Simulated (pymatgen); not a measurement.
# TiNCl: X-ray powder diffraction

TiNCl (space group Pmmn, No. 59); a = 3.258 Å, b = 3.937 Å and c = 7.803 Å. This is a computed pattern, not a measured one: kinematic X-ray intensities for Mo Kα radiation (0.7107 Å) from 0° to 30°, with B factors of 0.3 to 0.5 Å² and neutral spherical atoms. Lines under 0.5 % of the strongest are left out.

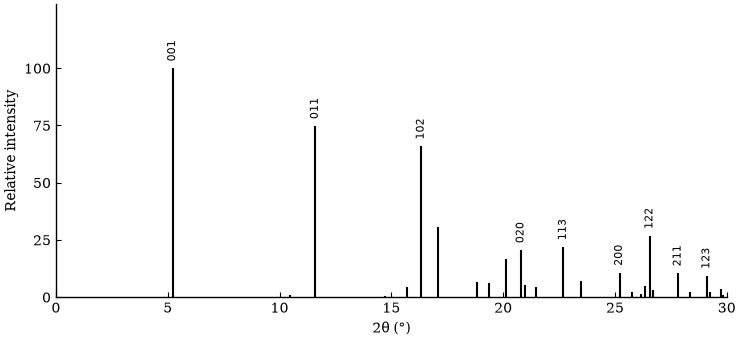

The highest line, (001), stands at 2θ = 5.22° (d = 7.803 Å). The next strongest, (011) at 11.61°, reaches 75 % of it. The lines (001), (003), (004) and (005) are orders of reflection by the same planes, stacked along the long c axis.

The nine strongest lines:

| 2θ (°) | d (Å) | hkl | planes | relative intensity |
| --- | --- | --- | --- | --- |
| 5.22 | 7.803 | 001 | 2 | 100 |
| 11.61 | 3.515 | 011 | 4 | 75 |
| 16.34 | 2.501 | 102 | 4 | 66 |
| 17.11 | 2.389 | 111 | 8 | 31 |
| 20.14 | 2.033 | 103 | 4 | 17 |
| 20.80 | 1.968 | 020 | 2 | 21 |
| 22.69 | 1.806 | 113 | 8 | 22 |
| 25.20 | 1.629 | 200 | 2 | 11 |
| 26.56 | 1.547 | 122 | 8 | 27 |

Cost of the run (pymatgen, X-ray powder pattern, TiNCl): 1.4 s of wall time on 1 thread of Arm Neoverse V1, shared host.
